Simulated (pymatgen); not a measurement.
# X-ray and neutron powder patterns of C₃H₁₀IN

C₃H₁₀IN, monoclinic, space group P2₁/m (No. 11), a = 5.531 Å, b = 8.274 Å, c = 7.100 Å and β = 103.8°. The two patterns below are simulations from the same structure, for X-rays of 0.1173 Å and neutrons of 1.909 Å (without magnetic scattering). The axis Q = 4π sin θ/λ doesn’t depend on the wavelength, so lines of the same planes stand at the same place.

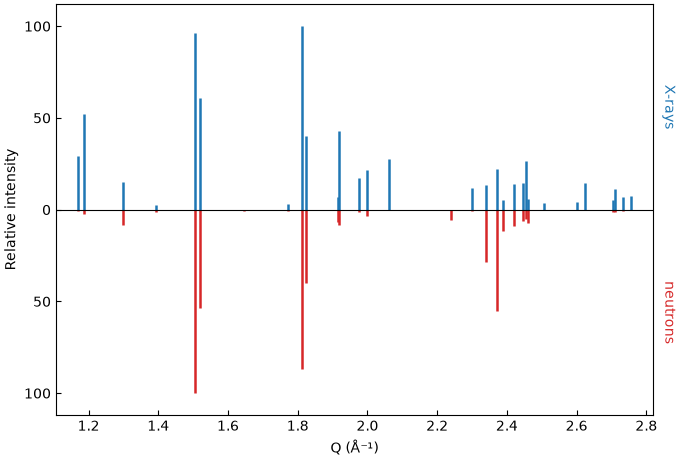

In the range that both cover, (111) (d = 3.467 Å) is the strongest line with X-rays and (111̄) (d = 4.173 Å) with neutrons. (022) goes from 22 % with X-rays to 55 % with neutrons. (011) goes from 52 % with X-rays to 2 % with neutrons. X-rays scatter from electrons, so I with 53 of them outweighs H with 1, and the atoms' scattering falls off towards high Q. Neutrons scatter from nuclei, without such a fall-off, and with scattering lengths that have nothing to do with the number of electrons: 5.3 fm for I, 9.4 fm for N, 6.6 fm for C and −3.7 fm for H. The negative sign of H means a phase opposite to that of the other nuclei. The X-ray pattern was computed with B factors of 0.3 to 1.0 Å², the neutron pattern with B factors of 0.3 to 0.5 Å². Both patterns are scaled to their strongest line in the range shown; lines under about 0.5 % are missing.

Measured cost of the runs behind these results (pymatgen, H10C3IN), all on 1 thread of Arm Neoverse V2, shared host:

| run | wall time |
| --- | --- |
| X-ray powder pattern | 1.3 s |
| neutron powder pattern | 1.3 s |
